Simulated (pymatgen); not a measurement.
# InFe₂O₄ in two crystal structures

InFe₂O₄ is shown here in two structures: trigonal R3̄m with a = 3.402 Å and c = 26.077 Å, and trigonal R3m with a = 3.457 Å and c = 24.837 Å; both cells were computed by DFT. Both patterns are computed, not measured: kinematic X-ray intensities for Co Kα radiation (1.7903 Å) from 10° to 90°, with the atoms at rest and neutral spherical atoms. Lines under 1 % of the strongest are left out.

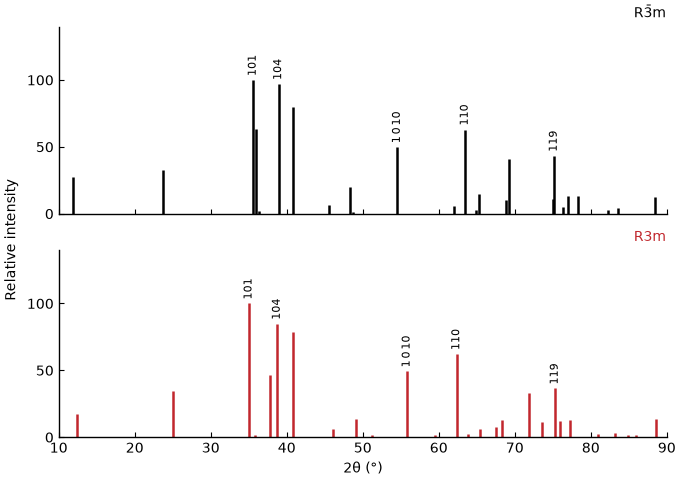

A line at 54.57° (50 %) points to R3̄m: R3m has none within 0.6° of it. A line at 55.84° (49 %) points to R3m: R3̄m has none within 0.6° of it. The R3̄m form takes 12.4 Å³ an atom, the R3m form 12.2 Å³. The simulation doesn't tell which of the two is stable.

Measured cost of the runs behind these results (pymatgen, X-ray powder pattern, InFe2O4): 2 runs, 1.1 to 1.3 s each, on 1 thread of Arm Neoverse V2, shared host.
